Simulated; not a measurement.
# Structure of EuH₂

EuH₂ (space group Pnma, No. 62), with a = 5.948 Å, b = 3.638 Å and c = 6.919 Å. The picture shows the structure after relaxing cell and atoms with PBEsol.

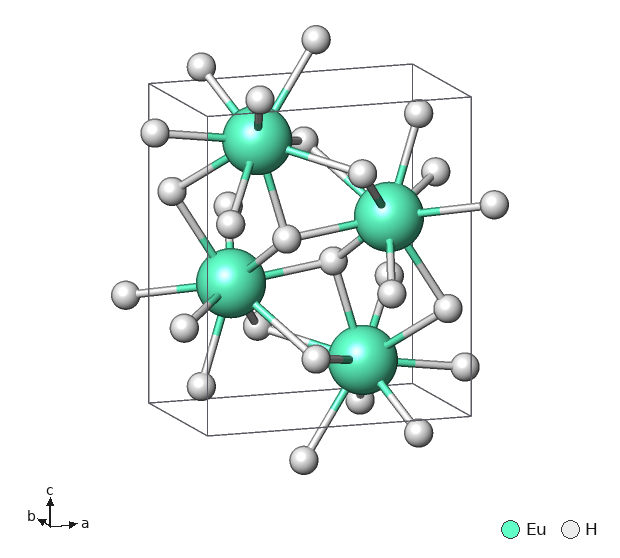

Thin lines mark the conventional cell. Atoms beyond the cell are drawn where they complete the neighbours of those inside.

Around each Eu lie nine H, at the corners of a distorted tricapped trigonal prism, 2.29–2.61 Å away. Taken together, the bonds run through the whole crystal in three dimensions.

The conventional cell holds 4 formula units in 149.7 Å³, which makes a density of 6.83 g/cm³. Whether EuH₂ takes this structure at room conditions isn't tested here.

Cost of the run (cell relaxation, PBEsol, spin-polarised, EuH2, 12 atoms, k-mesh 7×10×6, cutoff 420 eV): 7.9 min of wall time on 4 threads of Arm Neoverse N1, shared host.
